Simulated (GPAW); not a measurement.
# Angle-resolved view of the (111) face of fcc Pb (6-atom slab), part 2 of 2

Aim: the bands that angle-resolved photoemission would see on the (111) face of fcc Pb (6-atom slab), and the vacuum level. Spin–orbit coupling is left out of the bands unless a step names it.

GPAW 26.7.0; DFT, PBEsol, PAW datasets of GPAW, plane waves, scalar-relativistic.

So far: Starting point; Relaxing the atoms.

### 3. Bands by layer

The main run: bands along the zone's path, each state's share in the top and middle regions, the DOS and the planar potential.

The input, run.py:

```python
import json
import numpy as np
from ase import Atoms
from ase.parallel import paropen
from gpaw import GPAW, PW, FermiDirac, Mixer, MixerDif, setup_paths

setup_paths.insert(0, '.')
atoms = Atoms(['Pb', 'Pb', 'Pb', 'Pb', 'Pb', 'Pb'],
              cell=[[3.500207, 0.0, 0.0], [1.750103, 3.031268, 0.0], [0.0, 0.0, 28.289535]],
              scaled_positions=[[-0.0, -0.0, 0.750309], [0.333333, 0.333333, 0.654014], [0.666667, 0.666667, 0.550512], [0.0, 0.0, 0.449488], [0.333333, 0.333333, 0.345984], [0.666667, 0.666667, 0.249693]],
              pbc=(True, True, True))
params = dict(mode=PW(420),
              xc='PBEsol',
              kpts={'size': (12, 12, 1), 'gamma': True},
              occupations=FermiDirac(0.05),
              nbands=-11,
              maxiter=200,
              txt='gs.txt',
              mixer=Mixer(0.05, 8, 80))
atoms.calc = calc = GPAW(**params)
atoms.get_potential_energy()
ef = calc.get_fermi_level()
nk, ns = len(calc.get_ibz_k_points()), calc.get_number_of_spins()
out = dict(free=atoms.get_potential_energy(force_consistent=True), ef=ef, nel=calc.get_number_of_electrons(), cell=atoms.cell[:], frac=atoms.get_scaled_positions(wrap=False),
           eig=[[calc.get_eigenvalues(k, s) for k in range(nk)] for s in range(ns)], forces=atoms.get_forces(apply_constraint=False))
out['v'] = calc.get_electrostatic_potential().mean(axis=(0, 1))
out['site_potential'] = calc.get_atomic_electrostatic_potentials()
dos = calc.dos(shift_fermi_level=False)
e = ef + np.arange(-30, 12, 0.05)
out['e'], out['dos'] = e - ef, dos.raw_dos(e, width=0.15)
kpts = [[-0.333333, 0.333333, 0.0], [-0.366667, 0.316667, 0.0], [-0.4, 0.3, 0.0], [-0.433333, 0.283333, 0.0], ..., [-0.35, 0.3, 0.0]]  # list cut here
bands = calc.fixed_density(kpts=kpts, symmetry='off', txt='bands.txt', convergence={'bands': -2})
out['band_e'] = [[bands.get_eigenvalues(k, s) for k in range(len(kpts))] for s in range(ns)]
bands.write('bands.gpw', mode='all')
with paropen('out.json', 'w') as f:
    json.dump(out, f, default=lambda a: a.tolist())
```

Command:

```bash
$ gpaw-setup -f PBEsol Pb > setup.log
$ OMP_NUM_THREADS=1 mpirun -n 4 gpaw python run.py > run.log
```

Numbers of over 12 decimals in the logs are rounded to 6 here.

Output:

```text
__  _  _
 | _ |_)|_||  |
 |__||  | ||/\| - 26.7.0

units:  Angstrom and eV
cores:  4
OpenMP: True

Versions:

Paths:

Git-hashes:

OMP_NUM_THREADS: 1

Environment variables:
  GPAW_CPUPY:          False
  GPAW_DEBUG:          False
  GPAW_MPI_BACKEND:    cgpaw
  GPAW_MPI_OPTIONS:    None
  GPAW_NO_C_EXTENSION: False
  GPAW_NO_GPU_MPI:     False
  GPAW_TRACE:          False
  GPAW_USE_GPUS:       False

Input parameters:
  mode=PW(ecut=420.0),
  kpts=MonkhorstPack(size=(12, 12, 1), gamma=True),
  maxiter=200,
  mixer=Pulay(name='pulay', nmaxold=8, beta=0.05, weight=80, sigma=0.015, g_ss=None),
  nbands=-11,
  occupations=Occupations(name='fermi-dirac', width=0.05, fixmagmom=False),
  xc=XC(name='PBEsol')

Diagonalizing LCAO Hamiltonian
Converting LCAO to pw mode

       Pb

            Pb

                 Pb

       Pb

            Pb

                 Pb

Atoms  # Å, Bohr magnetons
|   | symbol |        x |        y |         z |    initial magnetic moments |
|---|--------|----------|----------|-----------|-----------------------------|
| 0 |     Pb | 0.000000 | 0.000000 | 21.225893 | ( 0.0000,  0.0000,  0.0000) |
| 1 |     Pb | 1.750102 | 1.010422 | 18.501752 | ( 0.0000,  0.0000,  0.0000) |
| 2 |     Pb | 3.500208 | 2.020846 | 15.573728 | ( 0.0000,  0.0000,  0.0000) |
| 3 |     Pb | 0.000000 | 0.000000 | 12.715807 | ( 0.0000,  0.0000,  0.0000) |
| 4 |     Pb | 1.750102 | 1.010422 |  9.787726 | ( 0.0000,  0.0000,  0.0000) |
| 5 |     Pb | 3.500208 | 2.020846 |  7.063699 | ( 0.0000,  0.0000,  0.0000) |

Unit cell  # Å
| periodic |        x |        y |         z |   lengths |    angles |
|----------|----------|----------|-----------|-----------|-----------|
|      yes | 3.500207 | 0.000000 |  0.000000 |  3.500207 | 90.000000 |
|      yes | 1.750103 | 3.031268 |  0.000000 |  3.500207 | 90.000000 |
|      yes | 0.000000 | 0.000000 | 28.289535 | 28.289535 | 60.000006 |

Number of symmetries: 1
Symmetry operations  # r_c * U_cc + t_c -> r_c
|   | kind |            matrix            |
|---|------|------------------------------|
| 0 |  E   |  1, 0, 0,  0, 1, 0,  0, 0, 1 |

BZ-sampling:
  Number of BZ points: 144
  Number of IBZ points: 74

  Monkhorst-Pack size: [12, 12, 1]
  Monkhorst-Pack shift: [0.041667, 0.041667, 0.0]

K-points  # in reciprocal-cell coordinates
|     |                                coordinates |     weight |
|-----|--------------------------------------------|------------|
|   0 | ( -0.00000000,  -0.00000000,   0.00000000) | 0.00694444 |
|   1 | ( -0.00000000,   0.08333333,   0.00000000) | 0.01388889 |
|   2 | ( -0.00000000,   0.16666667,   0.00000000) | 0.01388889 |
|   3 | ( -0.00000000,   0.25000000,   0.00000000) | 0.01388889 |
|   4 | ( -0.00000000,   0.33333333,   0.00000000) | 0.01388889 |
|   5 | ( -0.00000000,   0.41666667,   0.00000000) | 0.01388889 |
|   6 | ( -0.00000000,   0.50000000,   0.00000000) | 0.00694444 |
|   7 | (  0.08333333,  -0.41666667,   0.00000000) | 0.01388889 |
|   8 | (  0.08333333,  -0.33333333,   0.00000000) | 0.01388889 |
|   9 | (  0.08333333,  -0.25000000,   0.00000000) | 0.01388889 |
| ... |                                            |            |
|  73 | (  0.50000000,   0.50000000,   0.00000000) | 0.00694444 |

Plane wave coefficients: 5898
Cutoff: 420.0 eV

Spin-components: 1 (collinear spins)
Bands:           53
Projectors:      36
Spin-degeneracy: 2
Datatype:        complex128

  Storage: CPU
  Wave functions: 369_295_520 bytes (92_323_880 per core)
  Projectors: 146_324_640 bytes (36_581_160 per core)

Parallelization:
  kpt:    4
  domain: 1
  band:   1

Density:
  Valence electrons: 84.0
  Components: 1
  Grid points: [ 18  18 135]
  Charge: 0.0  # |e|

Potential:
  Grid points: [ 18  18 135]

species:
  Pb:
    name:    Lead
    Z:       82.0
    valence: 14
    core:    68
    charge:  0.0  # [|e|]
    compensation charges:
      type: gauss
      rc: 0.38  # [Å]
      lmax: 2
    cutoffs:
      filter: 2.36  # [Å]
      core: 2.43  # [Å]
    projectors
    | kind |    occ | energy [eV] | rcut [Å] |
    |------|--------|-------------|----------|
    |   6s |  2.000 |     -12.024 |    1.259 |
    |   6p |  2.000 |      -3.525 |    1.275 |
    |   5d | 10.000 |     -21.194 |    1.217 |
    |    s |        |      15.187 |    1.259 |
    |    p |        |      23.686 |    1.275 |
    |    d |        |       6.017 |    1.217 |

    Using partial waves for Pb as LCAO basis

Reference energy: -3402737.965563  # eV

eigensolver:
  PPCG
  Converge bands: occupied
  niter=2

density mixing:
  Pulay-Mixer
  Linear mixing parameters: 0.05
  Old densities: 8
  Fourier metric: weight=80, sigma=0.015

occupation numbers:
  Fermi-Dirac:
    width: 0.0500  # eV

poisson solver:
  ecut: 3360.0  # eV

xc functional:
  name: PBEsol with 2 nearest neighbor stencil

Initialization done in: 3.655 s

convergence criteria:
- Maximum [total energy] change in last 3 cyles: 0.0005 eV / valence electron
- Maximum integral of absolute [dens]ity change: 0.0001 electrons / valence electron
- Maximum integral of absolute [eigenst]ate change: 4e-08 eV^2 / valence electron
maximum number of iterations: 200

SCF iterations
|iter     |     time |      energy | eigst |  dens |
|---------|----------|-------------|-------|-------|
|iter:   1|       0s |  -24.766989 | -0.09 |       |
|iter:   2|      13s |  -24.782474 | -1.61 | -1.72 |
|iter:   3|      25s |  -24.749744c| -2.69 | -1.78 |
|iter:   4|      38s |  -24.704083 | -2.64 | -1.84 |
|iter:   5|      50s |  -24.687613 | -2.98 | -2.04 |
|iter:   6|      63s |  -24.686229c| -3.54 | -2.24 |
|iter:   7|      75s |  -24.685577c| -4.64 | -2.36 |
|iter:   8|      88s |  -24.684412c| -4.20 | -2.39 |
|iter:   9|     101s |  -24.684045c| -4.21 | -2.62 |
|iter:  10|     113s |  -24.684028c| -4.21 | -2.80 |
|iter:  11|     126s |  -24.684039c| -5.19 | -3.71 |
|iter:  12|     139s |  -24.684054c| -5.74 | -3.75 |
|iter:  13|     151s |  -24.684073c| -5.65 | -3.78 |
|iter:  14|     164s |  -24.684075c| -6.31 | -4.27c|
|iter:  15|     176s |  -24.684078c| -6.72 | -4.39c|
|iter:  16|     189s |  -24.684078c| -7.30 | -4.48c|
|iter:  17|     201s |  -24.684078c| -7.37 | -4.50c|
|iter:  18|     214s |  -24.684079c| -7.19 | -4.59c|
|iter:  19|     227s |  -24.684079c| -7.72c| -4.72c|

Converged in 19 steps
SCF loop duration: 238.690 s (12.563 s/step)
Energy contributions relative to reference atoms: (reference = -3402737.965563)

Energy contributions:
  Kinetic:          46.061543
  Coulomb:         -47.500502
  Zero:              0.322273
  External:          0.000000
  Xc:              -23.553772
  Entropy:          -0.027242
  Spinorbit:         0.000000
  ----------------------------
  Free energy:     -24.697700
  Extrapolated:    -24.684079

dipole moment: (-44.365215, -25.614270, 0.000144)  # |e|*Ang

Fermi level: 2.960
Eigenvalues  # (at kpt = [-0.000, -0.000, 0.000])
| band index |      eig [eV] | occ [0-2] |
|------------|---------------|-----------|
|          0 |       -14.044 |     2.000 |
|        ... |               |           |
|         31 |        -8.385 |     2.000 |
|         32 |        -7.874 |     2.000 |
|         33 |        -6.920 |     2.000 |
|         34 |        -6.017 |     2.000 |
|         35 |        -5.371 |     2.000 |
|         36 |        -0.774 |     2.000 |
|         37 |         0.408 |     2.000 |
|         38 |         2.069 |     2.000 |
|         39 |         4.069 |     0.000 |
|         40 |         5.710 |     0.000 |
|         41 |         6.800 |     0.000 |
|         42 |         6.906 |     0.000 |
|         43 |         8.615 |     0.000 |
|         44 |         8.620 |     0.000 |
|         45 |         8.620 |     0.000 |
|         46 |         8.625 |     0.000 |
|        ... |               |           |
|         52 |         9.693 |     0.000 |

No gap
No difference between direct/indirect transitions

Forces  # eV/Ang
|        x |        y |        z |
|----------|----------|----------|
| -0.00000 | -0.00000 | -0.02563 |  # Pb   0
|  0.00000 |  0.00000 | -0.01729 |  # Pb   1
| -0.00000 | -0.00000 |  0.04609 |  # Pb   2
|  0.00000 | -0.00000 | -0.04615 |  # Pb   3
|  0.00000 |  0.00000 |  0.01787 |  # Pb   4
| -0.00000 | -0.00000 |  0.02464 |  # Pb   5

Force computation time: 0.947  # s
```

Wall time 6.6 min (4 MPI ranks of Arm Neoverse V1, shared host).

This step gave:

```yaml
work_function_upper_face: 3.934 eV
work_function_lower_face: 3.934 eV
dos_at_the_fermi_level: 3.307 states/eV/cell
```

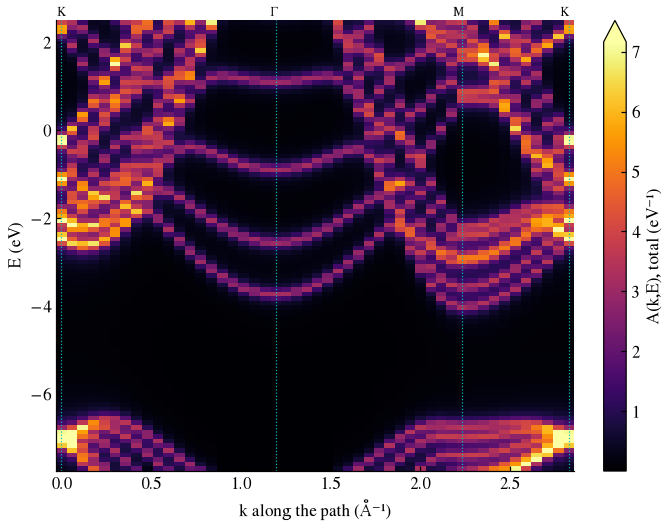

A(k,E), total over k along the path and E. Zero: Fermi level.

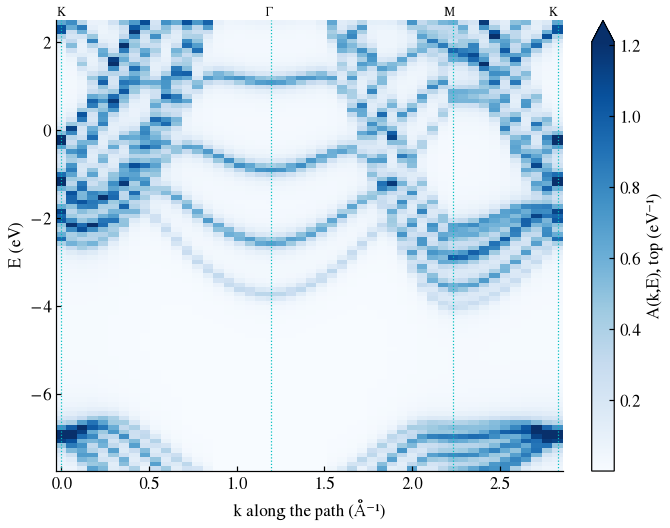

A(k,E), top over k along the path and E. Zero: Fermi level.

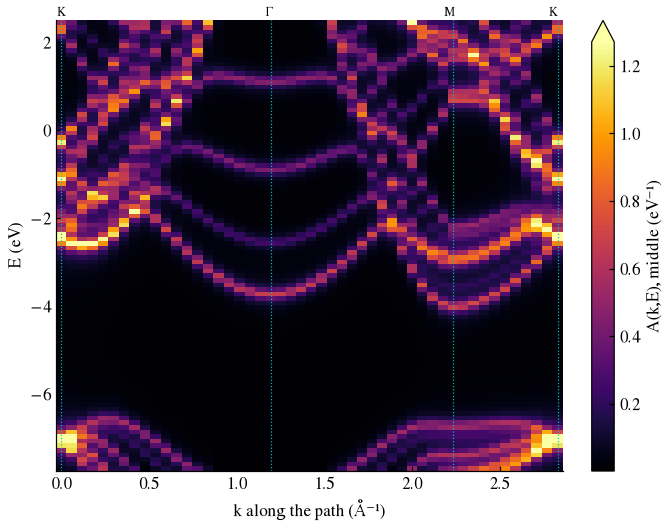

A(k,E), middle over k along the path and E. Zero: Fermi level.

Peaks of A(k,E) at the labelled points: for each region the eleven nearest the zero at most, each over 6 % of that point's highest, and the highest may be left out; weight and spread sum the levels within three half widths or 0.3 eV, so near peaks share levels. Peaks of the spectral function, the first 40 of 61 rows:

| point | weight on | E (eV) | A (1/eV) | weight near the peak | rms spread of levels (eV) |
| --- | --- | --- | --- | --- | --- |
| K | total | -7.04 | 15.18 | 6 | 0.06 |
| K | total | -2.46 | 9.965 | 3 | 0.003 |
| K | total | -2.02 | 7.697 | 3 | 0.09 |
| K | total | -1.08 | 8.053 | 3 | 0.057 |
| K | total | -0.22 | 8.335 | 3 | 0.045 |
| K | total | 2.28 | 6.887 | 3 | 0.107 |
| K | total | 2.5 | 4.296 | 3 | 0.107 |
| K | top | -6.94 | 3.006 | 0.974 | 0.026 |
| K | top | -2.46 | 0.949 | 0.275 | 0.003 |
| K | top | -2.02 | 1.102 | 0.532 | 0.096 |
| K | top | -1.84 | 1.115 | 0.532 | 0.096 |
| K | top | -1.16 | 1.511 | 0.615 | 0.06 |
| K | top | -0.22 | 1.565 | 0.552 | 0.043 |
| K | top | 2.28 | 1.302 | 0.524 | 0.1 |
| K | middle | -7.04 | 3.101 | 0.981 | 0.006 |
| K | middle | -2.46 | 2.317 | 0.721 | 0.004 |
| K | middle | -2.02 | 0.721 | 0.233 | 0.087 |
| K | middle | -1.08 | 1.503 | 0.549 | 0.054 |
| K | middle | -0.26 | 1.222 | 0.458 | 0.048 |
| K | middle | 2.28 | 1.044 | 0.431 | 0.103 |
| K | middle | 2.5 | 0.567 | 0.431 | 0.103 |
| Γ | total | -3.74 | 3.2 | 1 | 0 |
| Γ | total | -2.56 | 3.203 | 1 | 0 |
| Γ | total | -0.9 | 3.187 | 1 | 0 |
| Γ | total | 1.1 | 3.19 | 1 | 0 |
| Γ | top | -3.74 | 0.345 | 0.107 | 0 |
| Γ | top | -2.56 | 0.715 | 0.224 | 0 |
| Γ | top | -0.9 | 0.771 | 0.242 | 0 |
| Γ | top | 1.1 | 0.757 | 0.237 | 0 |
| Γ | middle | -3.74 | 0.673 | 0.211 | 0 |
| Γ | middle | -2.56 | 0.271 | 0.083 | 0 |
| Γ | middle | -0.9 | 0.439 | 0.138 | 0 |
| Γ | middle | 1.1 | 0.487 | 0.153 | 0 |
| M | total | -2.92 | 5.086 | 2 | 0.057 |
| M | total | -2.4 | 4.059 | 2 | 0.107 |
| M | total | -2.2 | 3.937 | 2 | 0.107 |
| M | total | 0.7 | 4.109 | 2 | 0.088 |
| M | total | 0.86 | 4.158 | 2 | 0.088 |
| M | total | 1.64 | 4.228 | 2 | 0.092 |
| M | total | 1.8 | 4.342 | 2 | 0.092 |

The planar mean, electrostatic potential oscillates, so the rows of the table below give means over windows of 2.88 Å about each position, cut where the curve ends. Its maxima inside the range that stand out by 2 % of the span (Å: eV): 8.4: 0.860, 11.2: 1.59, 14.1: 1.35, 17.1: 1.59, 19.9: 0.861. Its minima: 7.0: -21.5, 9.7: -21.6, 12.7: -21.6, 15.6: -21.6, 18.5: -21.6, 21.3: -21.5.

From the Fermi level. Table of planar mean, electrostatic potential by z; means over each step:

```
z (Å)  planar mean, electrostatic potential (eV)
 1.44                                       3.93
 4.32                                       3.65
 7.20                                      -7.35
10.08                                      -7.31
12.96                                      -7.36
15.84                                      -7.31
18.72                                      -7.46
21.60                                      -6.95
24.48                                       3.85
27.36                                       3.93
```

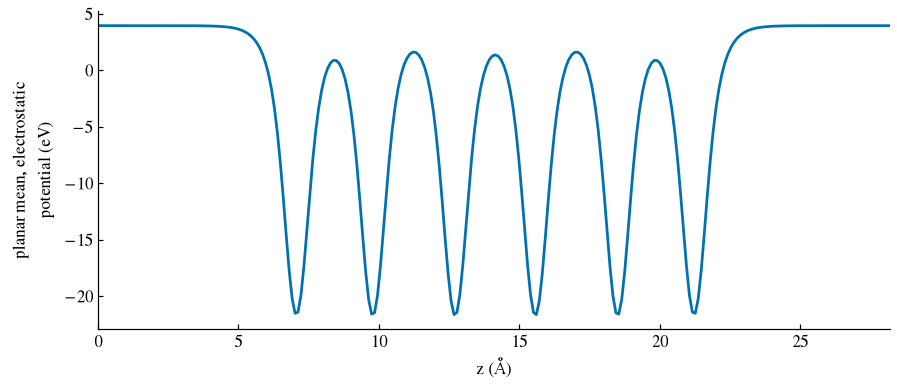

Planar mean, electrostatic potential, plotted against z.

The DOS has structure finer than the step of the table below, so its rows give means over 1 eV, whole bins alone (the curve runs from -18.5 to 2.5 eV). Peaks (eV: height): -16.9: 138.

The DOS by E, zero at the Fermi level; means over each step:

```csv
E (eV),DOS (states/eV/cell)
-18,1.5e-4
-17,59.3
-16,0.728
-15,0
-14,0
-13,0
-12,0.0434
-11,0.926
-10,1.42
-9,2.20
-8,3.59
-7,3.75
-6,0.0757
-5,0
-4,0.454
-3,2.41
-2,4.40
-1,2.91
0,3.25
1,3.93
2,4.24
```

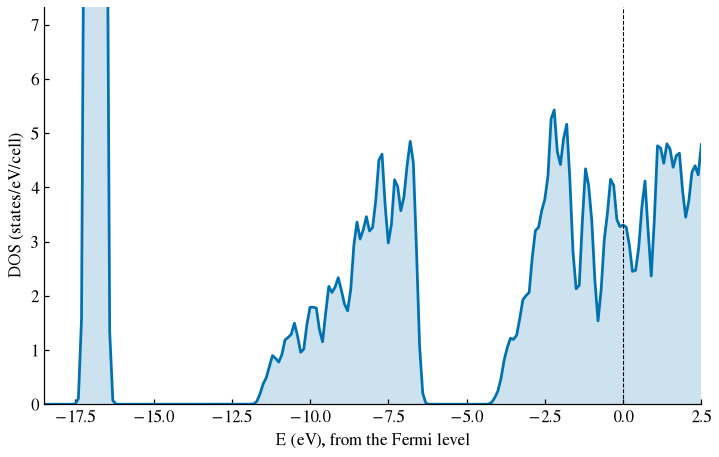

DOS, plotted against E. The peaks of deep states run off the scale.

Electrostatic potential energy averaged over the atom's compensation charge by atom:

| atom | electrostatic potential energy averaged over the atom's compensation charge (eV) |
| --- | --- |
| Pb1 | -121 |
| Pb2 | -121 |
| Pb3 | -121 |
| Pb4 | -121 |
| Pb5 | -121 |
| Pb6 | -121 |

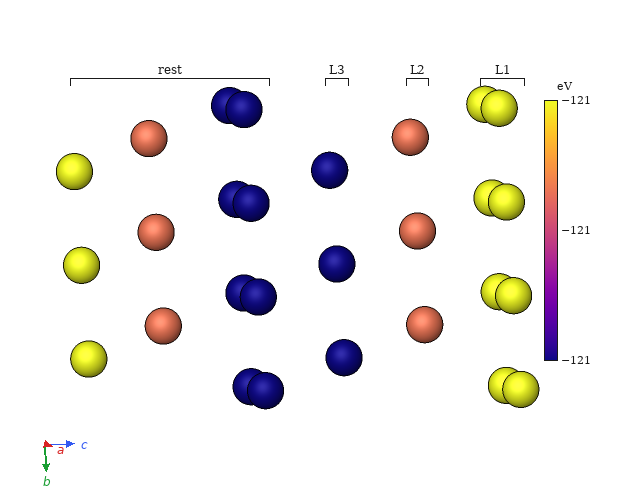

Atoms coloured by electrostatic potential energy averaged over the atom's compensation charge. 1×3×1 cells are drawn. Some periodic images of atoms are drawn too.

States with weight above 0.08 nearest the zero at K of the zone, within the window kept, -8.0 to 2.5 eV (levels that the program groups as degenerate share a row):

```csv
E (eV),"weight, total","weight, top","weight, middle"
-2.45,2.00,0.20,0.34
-2.45,1.00,0.08,0.39
-2.03,2.00,0.26,0.17
-1.84,1.00,0.27,0.07
-1.19,1.00,0.32,0.16
-1.07,2.00,0.29,0.39
-0.30,1.00,0.16,0.24
-0.20,2.00,0.40,0.22
2.29,2.00,0.39,0.31
2.51,1.00,0.14,0.12
```

States with weight above 0.08 nearest the zero at Γ of the zone, within the window kept, -8.0 to 2.5 eV (levels that the program groups as degenerate share a row):

| E (eV) | weight, total | weight, top | weight, middle |
| --- | --- | --- | --- |
| -3.73 | 1.00 | 0.11 | 0.21 |
| -2.55 | 1.00 | 0.22 | 0.08 |
| -0.89 | 1.00 | 0.24 | 0.14 |
| 1.11 | 1.00 | 0.24 | 0.15 |

States with weight above 0.08 nearest the zero at M of the zone, within the window kept, -8.0 to 2.5 eV (levels that the program groups as degenerate share a row):

```csv
E (eV),"weight, total","weight, top","weight, middle"
-2.98,1.00,0.08,0.18
-2.87,1.00,0.27,0.16
-2.41,1.00,0.14,0.08
-2.20,1.00,0.21,0.14
0.69,1.00,0.16,0.21
0.87,1.00,0.15,0.13
1.63,1.00,0.14,0.15
1.81,1.00,0.26,0.13
2.17,1.00,0.07,0.22
2.47,1.00,0.17,0.02
```

The largest force component on a free atom is 0.026 eV/Å, so the atoms are at rest for these settings too.

### 4. Summary of results

```
work function : 3.93 eV
```

**Reading.** The Fermi level of the (111) face of fcc Pb (6-atom slab) lies 3.93 eV below the vacuum. No level with weight over 0.3 between −3.0 and 2.5 eV at the labelled points has over 36 % of its weight in the top region and under 6 % in the middle, the test used here for a surface state; levels near these limits can still be surface states of a thicker slab. Small or evenly spaced maxima in the DOS and spectra can be ripples of the k-mesh or the slab's few quantum-well levels. Spin–orbit coupling is left out, which matters for the heavy atoms here.

[Logs are printed without paths, hosts, clocks, repeated set-up lines and the standing remarks that a program may print on its own settings, such as how far it seeks lower states.]

[Hosts, paths, dates, database ids (printed as entryN), source tags and the programs' standing remarks are cut or masked in the printed files.]

[Maps of the electrostatic potential energy from the unnamed code leave out the sawtooth potential of an applied field or a dipole correction, so their vacuum need not be flat; work functions include it.]
